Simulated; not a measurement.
# Exchange in K₂NiF₄, computed in two ways

K₂NiF₄ in the tetragonal space group I4/mmm, a = 4.006 Å and c = 13.076 Å. Both sets of couplings belong to the same antiferromagnetic state, computed with PBEsol+U (a plane-wave cutoff of 420 eV and 12 × 12 × 6 k-points for the magnetic cell of 14 atoms), with U = 6 eV on Ni d. One comes from small turns of the moments, whose directions were held while everything else could respond; the other from the magnetic force theorem: the moments turn rigidly by small angles and nothing else responds. Energies follow E = −Σ J(ij) e(i)·e(j) with each pair counted twice, so J > 0 favours parallel moments.

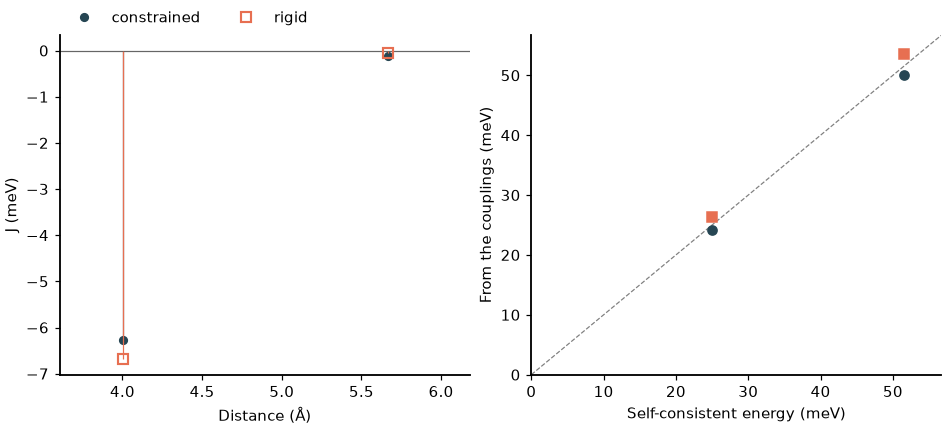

At 4.01 Å, where coupling is strongest, J is −6.27 meV with constrained and −6.69 meV with rigid moments. The second plot sets the energies of two other collinear orders, as the couplings predict them, against self-consistent runs (all per magnetic atom and from this state). The constrained set is off by 1.36 meV at most, the rigid one by 2.01 meV, and the constrained set is closer for every order. Rigid moments are the cheaper approximation; they can miss the size of a coupling and at times its sign. In experiment too, the crystal is an antiferromagnet.

Measured cost of the runs behind these results (PBEsol+U, spin-polarised, K2NiF4, cutoff 420 eV), all on 8 threads of Intel Xeon at 2.70GHz, shared host:

| run | atoms | k-mesh | runs | wall time |
| --- | --- | --- | --- | --- |
| SCF | 7 | 12×12×12 | 1 | 30 s |
| SCF | 14 | 12×6×12 | 1 | 50 s |
| SCF, exchange couplings and bands, from a saved state | 14 | 12×12×6 | 2 | 4 to 87 min each |

Each time is that of one step. Some steps read the files of earlier runs, which need not all be listed here.
